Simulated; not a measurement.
# CrTe2: one candidate structure, part 2 of 2

Aim: relax CrTe2 from this start, structure listed in a database for this formula (P-3m1, No. 164), and see where it ends.

DFT PBE, scalar-relativistic, plane waves, PAW. Earlier steps stand in the parts before.

## Step 3: Full relaxation

File input.yaml:

```yaml
crystal:
  lattice:
    - [3.8632595901, 0.0, 0.0]
    - [-1.9316297951, 3.3456809465, 0.0]
    - [0.0, 0.0, 6.1995532122]
  atoms:
    - { symbol: Cr, position: [0.0, 0.0, 0.5], spin: 2.99 }
    - { symbol: Te, position: [0.33333333, 0.66666667, 0.25212453], spin: -0.17 }
    - { symbol: Te, position: [0.66666667, 0.33333333, 0.74787547], spin: -0.17 }
basis:
  ecutwfc: 420
kpoints:
  mp_grid: { grid: [12, 12, 8] }
hamiltonian:
  xc: pbe
scf:
  occupations: { method: gaussian, width: 0.1 }
output:
  forces: true
  stress: true
  eigenvalues: true
  populations: true
  write_density: true
  write_potential: true
  elf: true
  volumetric_format: npy
magnetization:
  spin_polarized: true
relax:
  adjacent_minimum: "off"
  f_tol: 0.01
  max_steps: 80
  cell: { stress_tol: 0.05 }
```

On the command line:

```console
$ dft run input.yaml --threads 1 --pin off --max-ram 2560MiB --backend cpu --events-out ev --progress --plain --runs-dir out
```

The program printed:

```text
Warning: RAYON_NUM_THREADS=1 ignored (pool sized by the plan → 1); use --threads N
Engine: dft, aarch64-unknown-linux-gnu
Pseudopotentials: kind: paw
Pseudopotential: Cr, paw, valence charge 14, recommended cutoff 420 eV (normal), Cr.paw
Pseudopotential: Te, paw, valence charge 16, recommended cutoff 420 eV (normal), Te.paw
Functional definition: PBE
  parameter kappa = 0.804
  parameter beta = 0.06672455060314922
  exchange = pbe_x(kappa = kappa, mu = beta*pi^2/3)
  correlation = pbe_c(beta = beta)
Crystal: 3 atoms, lattice volume = 80.131 Å³
Basis set: ecut = 420 eV, 1557 PW (Γ), exchange–correlation on 54×54×90 points (8 copies of the dense FFT grid, shifted against one another)
Bands: 30, of which v1, the nominal top of the filled ones, is band 23 counted from 1 (22 counted from 0)
Symmetry: 12 space group operations
Space group: P-3m1 (ITA 164), of the structure as read, at distance tolerance 4.3e-5 Å
Magnetic group: BNS 164.85 (UNI 1315), of the structure as read, at distance tolerance 4.3e-5 Å
k-points: 131 of 1152
Non-local potential: Cr, projectors of the file, l = 0: 3, l = 1: 2, l = 2: 3, l = 3: 1
Non-local potential: Te, projectors of the file, l = 0: 2, l = 1: 2, l = 2: 2, l = 3: 2
PAW form: soft (Blöchl's): semilocal exchange-correlation on the pseudo side does not see the compensation charge
PAW one-centre angular grid: Cr, 590 points (default); XC on 64 Gauss nodes
PAW one-centre angular grid: Te, 590 points (default); XC on 64 Gauss nodes
Initial density: superposition of atomic densities (chi_scale 0.1, normalization cell)
Starting moments: Σ|m| = 3.33 μB on 3 of 3 sites
Initial wavefunctions: pseudopotential atomic-orbital guess
Functional: x = pbe(κ = 0.804, μ = 0.2195149727645171), c = pbe(β = 0.06672455060314922)
SCF iter   1: F=—  HF=-17338.613278 eV  |F-HF|=—  |Δ(HF+E_count)|=         —  Δρ=3.68e-2 (↑3.68e-2 ↓2.85e-2)  dr2=3.29e0  dr2_m=8.04e-2  M=2.360 μB ∫|m|=3.077 μB  β_m=0.30  ethr=3.10e-3  ⟨swp⟩=6.2  Hψ=33185  notcnv=0
Mixer restart at iter 1: flushing history
preconditioner: auto → Kerker (q_TF=auto, 2.487 Å⁻¹)  [metal: Δε(μ)=0.016 eV  Ē_g=8.020 eV  σ=0.100 eV  W_gap=0.09  n_scr=22 (ndim 8)  ℏωp=17.6 eV  f_vac=0.011  D(μ)=1.82/eV (n_scr^D=10)]
spin=Collinear: Kerker preconditioning applied to the charge; magnetization (m = ρ↑ − ρ↓) channel mixes plain (no charge-response kernel on spin).
SCF iter   2: F=—  HF=-17338.316493 eV  |F-HF|=—  |Δ(HF+E_count)|=   2.97e-1  Δρ=1.85e-2 (↑1.51e-2 ↓1.85e-2)  dr2=8.40e-1  dr2_m=5.03e-2  M=2.416 μB ∫|m|=3.166 μB  β_m=0.42  ethr=3.10e-3  ⟨swp⟩=2.6  Hψ=16045  notcnv=0  defer=549
SCF iter   3: F=—  HF=-17338.225913 eV  |F-HF|=—  |Δ(HF+E_count)|=   9.06e-2  Δρ=8.93e-3 (↑8.84e-3 ↓8.93e-3)  dr2=1.38e-1  dr2_m=3.39e-2  M=2.452 μB ∫|m|=3.267 μB  β_m=0.71  ethr=1.83e-3  ⟨swp⟩=2.0  Hψ=10719  notcnv=0  defer=548
SCF iter   4: F=—  HF=-17338.228555 eV  |F-HF|=—  |Δ(HF+E_count)|=         —  Δρ=6.70e-3 (↑6.70e-3 ↓1.57e-3)  dr2=5.44e-2  dr2_m=1.13e-2  M=2.503 μB ∫|m|=3.460 μB  β_m=0.71  ethr=3.00e-4  ⟨swp⟩=2.0  Hψ=13418  notcnv=0  defer=549
Mixer restart at iter 4: flushing history
SCF iter   5: F=—  HF=-17338.224295 eV  |F-HF|=—  |Δ(HF+E_count)|=   4.26e-3  Δρ=1.49e-3 (↑1.49e-3 ↓1.03e-3)  dr2=1.14e-2  dr2_m=9.30e-5  M=2.482 μB ∫|m|=3.440 μB  β_m=0.68  ethr=1.18e-4  ⟨swp⟩=2.0  Hψ=11656  notcnv=0  defer=552
SCF iter   6: F=—  HF=-17338.222964 eV  |F-HF|=—  |Δ(HF+E_count)|=   1.33e-3  Δρ=1.30e-3 (↑1.30e-3 ↓5.29e-4)  dr2=7.44e-3  dr2_m=3.56e-4  M=2.489 μB ∫|m|=3.460 μB  β_m=0.73  ethr=2.48e-5  ⟨swp⟩=2.0  Hψ=15129  notcnv=0  defer=549
SCF iter   7: F=—  HF=-17338.221943 eV  |F-HF|=—  |Δ(HF+E_count)|=   1.02e-3  Δρ=1.12e-3 (↑1.12e-3 ↓3.48e-4)  dr2=1.95e-3  dr2_m=1.53e-4  M=2.479 μB ∫|m|=3.457 μB  β_m=0.86  ethr=1.62e-5  ⟨swp⟩=2.0  Hψ=8985  notcnv=0  defer=552
SCF iter   8: F=—  HF=-17338.222307 eV  |F-HF|=—  |Δ(HF+E_count)|=   3.64e-4  Δρ=1.79e-4 (↑1.79e-4 ↓1.19e-4)  dr2=1.40e-4  dr2_m=2.42e-6  M=2.481 μB ∫|m|=3.461 μB  β_m=0.93  ethr=4.24e-6  ⟨swp⟩=2.0  Hψ=11719  notcnv=0  defer=552
SCF iter   9: F=—  HF=-17338.222354 eV  |F-HF|=—  |Δ(HF+E_count)|=   4.62e-5  Δρ=1.64e-4 (↑1.64e-4 ↓7.26e-5)  dr2=8.13e-5  dr2_m=1.99e-6  M=2.481 μB ∫|m|=3.462 μB  β_m=0.97  ethr=3.05e-7  ⟨swp⟩=2.0  Hψ=9969  notcnv=0  defer=552
SCF iter  10: F=—  HF=-17338.222366 eV  |F-HF|=—  |Δ(HF+E_count)|=   1.24e-5  Δρ=2.26e-5 (↑1.48e-5 ↓2.26e-5)  dr2=1.71e-6  dr2_m=7.13e-8  M=2.481 μB ∫|m|=3.461 μB  β_m=0.98  ethr=1.77e-7  ⟨swp⟩=2.0  Hψ=9603  notcnv=0  defer=552
SCF iter  11: F=—  HF=-17338.222367 eV  |F-HF|=—  |Δ(HF+E_count)|=   1.31e-6  Δρ=6.46e-6 (↑6.46e-6 ↓6.31e-6)  dr2=2.19e-7  dr2_m=1.29e-9  M=2.481 μB ∫|m|=3.461 μB  β_m=0.99  ethr=3.71e-9  ⟨swp⟩=3.0  Hψ=13545  notcnv=0  defer=552
SCF iter  12: F=—  HF=-17338.222367 eV  |F-HF|=—  |Δ(HF+E_count)|=   1.93e-7  Δρ=3.72e-6 (↑2.51e-6 ↓3.72e-6)  dr2=2.32e-8  dr2_m=4.22e-9  M=2.481 μB ∫|m|=3.461 μB  β_m=1.00  ethr=4.76e-10  ⟨swp⟩=2.1  Hψ=11664  notcnv=0  defer=552
SCF iter  13: F=-17338.222367 eV  HF=-17338.222367 eV  |F-HF|=5.35e-8  |Δ(HF+E_count)|=   2.22e-8  Δρ=4.75e-6 (↑4.75e-6 ↓2.05e-6)  dr2=5.87e-8  dr2_m=1.63e-9  M=2.481 μB ∫|m|=3.461 μB  ethr=5.05e-11  ⟨swp⟩=12.2  Hψ=50024  notcnv=0
SCF 1 converged in 13 iterations: F = -17338.222367 eV  dr2 = 5.87e-8
relax step   1: F+E_penalty+E_count = -17338.22236739 eV  Δ(F+E_penalty+E_count) = +0.000e0 eV  max|allowed force component| = 1.965e-2 eV/Å  Δτ_max = 0.0000 Å  P = -0.620 GPa  Ω = 80.131 Å³  (13 SCF iters, dr2 threshold 1.00e-7 eV, accepted)
[... 17 lines left out ...]
relax step   2: F+E_penalty+E_count = -17338.22430999 eV  Δ(F+E_penalty+E_count) = -1.943e-3 eV  max|allowed force component| = 4.399e-2 eV/Å  Δτ_max = 0.0278 Å  P = +0.275 GPa  Ω = 77.868 Å³  energy of the carried Pulay correction = +4.557e-4 eV  (9 SCF iters, dr2 threshold 3.00e-7 eV, accepted)
[... 14 lines left out ...]
relax step   3: F+E_penalty+E_count = -17338.22543599 eV  Δ(F+E_penalty+E_count) = -1.126e-3 eV  max|allowed force component| = 5.332e-2 eV/Å  Δτ_max = 0.0254 Å  P = +0.216 GPa  Ω = 78.924 Å³  energy of the carried Pulay correction = +2.414e-4 eV  (9 SCF iters, dr2 threshold 2.18e-7 eV, accepted)
[... 12 lines left out ...]
relax step   4: F+E_penalty+E_count = -17338.22577748 eV  Δ(F+E_penalty+E_count) = -3.415e-4 eV  max|allowed force component| = 7.823e-3 eV/Å  Δτ_max = 0.0063 Å  P = +0.039 GPa  Ω = 78.909 Å³  energy of the carried Pulay correction = +2.444e-4 eV  (8 SCF iters, dr2 threshold 1.94e-7 eV, accepted)
[... 12 lines left out ...]
relax step   5: F+E_penalty+E_count = -17338.22580520 eV  Δ(F+E_penalty+E_count) = -2.771e-5 eV  max|allowed force component| = 9.985e-4 eV/Å  Δτ_max = 0.0008 Å  P = -0.010 GPa  Ω = 79.022 Å³  energy of the carried Pulay correction = +2.217e-4 eV  (8 SCF iters, dr2 threshold 2.08e-8 eV, accepted)
[... 12 lines left out ...]
relax step   6: F+E_penalty+E_count = -17338.22559415 eV  Δ(F+E_penalty+E_count) = +2.110e-4 eV  max|allowed force component| = 9.846e-4 eV/Å  Δτ_max = 0.0000 Å  P = -0.010 GPa  Ω = 79.022 Å³  stress off target by 1.06e-2 GPa  SCF on the basis re-selected at this cell (its energy is not comparable with the rows above)  (9 SCF iters)
basis re-selected at this cell: Δ(F+E_penalty+E_count) = +2.110e-4 eV, ΔP = -0.000 GPa vs the last step (what re-selecting the basis moved, of the pressure what is left beyond the Pulay correction that the steps carried, after the strain that the cell walked since its last selection, with what the two solves' SCF thresholds leave and, on support functions, any second-order correction that the steps lacked; it is no measure of the basis error at this ecutwfc). This SCF's stress stands 1.06e-2 GPa from its target on what of the cell is left free (relax.cell.stress_tol is 5.00e-2 GPa) and its largest allowed force component is 9.85e-4 eV/Å (relax.f_tol is 1.00e-2 eV/Å): within both
SCF converged after 9 iterations
Magnetization: 2.4610 μB (24.2305 up, 21.7695 down)
Absolute magnetization: 3.4245 μB (∫|ρ↑−ρ↓|, with the PAW one-centre terms)
Spin contamination: 0.2640 ħ² per cell (⟨S²⟩ above its minimum at these occupations)
Per-site moments (μB) at R_I (Å): [(2.7009219473459707, 1.1138714126149487), (-0.14523885105003465, 1.1138714126149487), (-0.14523885105003484, 1.1138714126149492)]
Free energy (F): -17338.225594 eV
Harris-Foulkes:  -17338.225594 eV  (|F-HF|=3.64e-12)
Internal energy: -17338.216734 eV  (E = F + TS)
E sigma→0 (E₀):  -17338.221164 eV
Entropy (-TS):   -0.008860 eV (-2.953 meV/atom)
Fermi energy:    9.945015 eV
--- Per-component energies (eV) ---
  E_band       = -741.240952
  E_kinetic    = 702.727768
  E_local      = -4469.934718  (includes V_loc(G=0)·N_el)
  E_nonlocal   = -537.558966
  E_hartree    = 2476.204143
  E_xc         = -386.888702
  E_vxc        = -384.583573  (∫ρ·V_xc dr)
  E_paw        = -10523.162903  (= ΣΔE_a)
  E_vpaw       = -1004.299620  (= ΣTr[D̂ρ^β])
  E_aug_tail   = -0.000009  (compensation charges beyond the density's cutoff)
  E_ewald      = -4599.603346
  E_smearing   = -0.008860  (= −TS)
  E_closure    = -0.000000  (closes the sum)
  Σ components = -17338.225594   (vs F -17338.225594, Δ=0.00e0)
--- Forces (eV/Å), atoms counted from 1 ---
  atom   1  Cr     0.00000000    -0.00000000     0.00000000
  atom   2  Te    -0.00000000     0.00000000     0.00098457
  atom   3  Te     0.00000000    -0.00000000    -0.00098457
  max |Σ_I F_I| component: 1.16e-18 eV/Å
--- Stress (GPa, compression-positive) ---
       -0.010553      -0.000000       0.000000
       -0.000000      -0.010553      -0.000000
        0.000000      -0.000000      -0.009997
  P = ⅓ Tr σ = -0.0104 GPa (-0.104 kbar)
--- Band table (eV; the first three rows and the last of 262) ---
  k-point 0 ↑: bands = ["-62.4625", "-33.8306", "-33.8300", "-33.8300", "-26.4898", "-26.4898", "-26.4868", "-26.4868", "-26.4734", "-26.4734", "-26.4671", "-26.4671", "-26.4643", "-26.4618", "-2.3645", "-0.5464", "4.8773", "7.5579", "7.5579", "8.7928", "8.7928", "8.9958", "11.0692", "11.0692", "11.2546", "12.4948", "12.4948", "14.9327", "16.0410", "17.3095"]
[... 3 lines left out ...]
--- Relaxed structure (5 steps of the walk, 5 accepted, 1 SCFs on fresh bases) ---
  F+E_penalty+E_count = -17338.22559415 eV   max|allowed force component| = 9.846e-4 eV/Å   (the final SCF, on the basis selected at the relaxed cell)
  cell:  # Å, volume = 79.0218 Å³
    - [3.826764478685938, 2.8594785804052127e-11, -2.1860350287655057e-33]
    - [-1.9133822393677329, 3.3140752528276387, 1.1926576127376528e-33]
    - [-3.508032574145203e-33, 1.8463329337606328e-34, 6.2309257590161025]
  atoms:
    - { symbol: Cr, position: [-4.6983455461677606e-35, -1.9188220825287766e-35, 0.5000000000000001] }
    - { symbol: Te, position: [0.33333333333333337, 0.6666666666666669, 0.25084177496873516] }
    - { symbol: Te, position: [0.6666666666666667, 0.3333333333333334, 0.7491582250312653] }
--- Löwdin populations: 3 sites ---
  site symbol       q [e]    m [muB]
     0     Cr     13.6424     2.9911
     1     Te     16.0881    -0.2751
     2     Te     16.0881    -0.2751
  spilling = 0.003941 (of n_electrons = 46.000000)
```

Run time: 4.7 min. Hardware: 1 thread of Arm Neoverse V1, shared host; peak memory 0.71 GiB.

Relaxation path:

```
step  E - E(step 1) (eV/cell)  largest force component (eV/Å)  pressure (GPa)  volume (Å³)
   1                   0.0000                          0.0196           -0.62        80.13
   2                  -0.0019                          0.0440            0.27        77.87
   3                  -0.0031                          0.0533            0.22        78.92
   4                  -0.0034                          0.0078            0.04        78.91
   5                  -0.0034                          0.0010           -0.01        79.02
   6                  -0.0032                          0.0010           -0.01        79.02
```

Step 1 is the start. Step 6 repeats the geometry before it on a plane-wave basis chosen anew for that cell, so its energy need not be comparable with the rows above.

|  | before | after | change |
| --- | --- | --- | --- |
| a (Å) | 3.863 | 3.827 | -0.9 % |
| b (Å) | 3.863 | 3.827 | -0.9 % |
| c (Å) | 6.200 | 6.231 | +0.5 % |
| volume (Å³/atom) | 26.71 | 26.34 | -1.4 % |
| shortest distance (Å) | 2.709 | 2.700 | -0.3 % |
| space group (0.01 Å) | P-3m1 | P-3m1 | same |

Forces and stress were held to the start's 12 operations: a distortion of lower symmetry was not tested.

By site:

| atom | moment in the atom's sphere (μB) | Löwdin electrons |
| --- | --- | --- |
| Cr1 | 2.70 | 13.64 |
| Te2 | -0.15 | 16.09 |
| Te3 | -0.15 | 16.09 |

The Löwdin counts miss 0.18 of the 46 electrons, which the atomic orbitals do not span, so they are no charges.

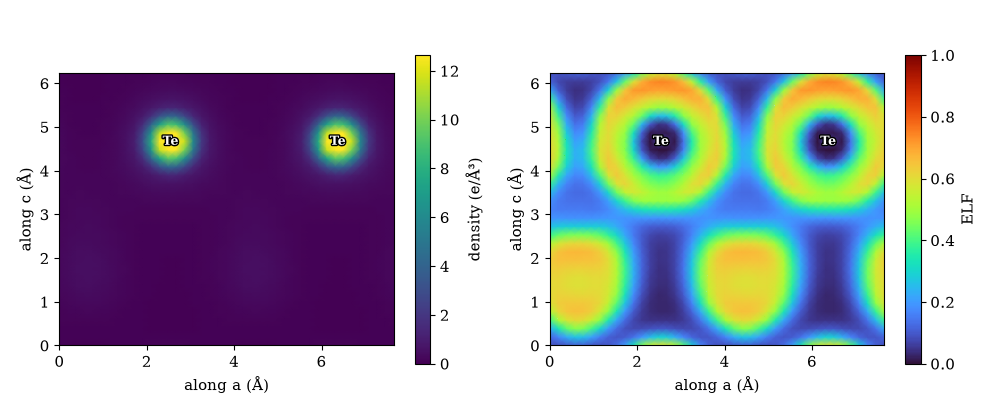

Density (left) and ELF (right) in a lattice plane of the grid's cell (edges 3.83 and 6.23 Å, at 0.333 of the third edge), which holds Te. Only atoms in the plane are labelled; the density scale stops at 12.64 e/Å³. Both are smooth fields of the valence electrons: close to the nuclei they are not physical.

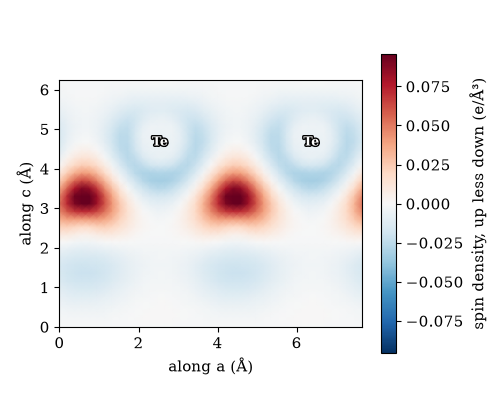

Spin density in a lattice plane of the grid's cell (edges 3.83 and 6.23 Å, at 0.333 of the third edge), which holds Te.

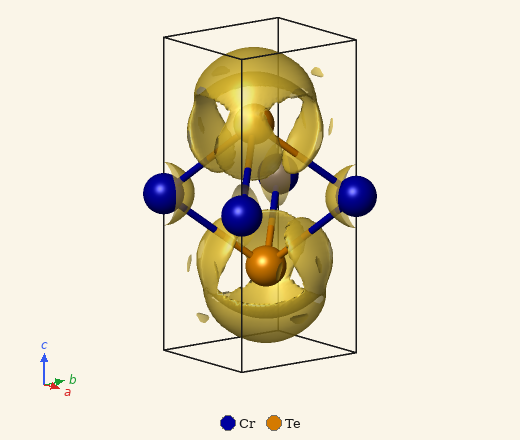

Surface of ELF = 0.63, drawn in one cell.

The highest ELF values outside the cores: 0.74 beside Te, off the lines to its neighbours, 1.4 Å from Te; 0.69 on the Te–Cr line, 1.3 Å from Te.

## Step 4: Results

This closing draws on all 2 parts. Changes of volume or cell count from the first structure of part 1.

Formation energies count from the elements, computed with the same settings in runs not shown here.

```
                          quantity                                                                       value
                              cell  a = 3.827 Å, b = 3.827 Å, c = 6.231 Å, α = 90.00°, β = 90.00°, γ = 120.00°
                       space group                                                             P-3m1 (No. 164)
                            volume                                                               26.34 Å³/atom
                   gap on the mesh                                                                none (metal)
formation energy from the elements                                                              -0.185 eV/atom
                    largest moment                                                                     2.70 μB
```

In words: The space group stayed P-3m1, and from the first guess the volume went from 26.71 to 26.34 Å³/atom. With -0.19 eV/atom it lies under the elements, which doesn't yet make it stable against other compounds of them. The runs treat Te without spin-orbit coupling. Layers here are held mostly by dispersion, which this level lacks, so their spacing and the stiffness across them are unreliable there.
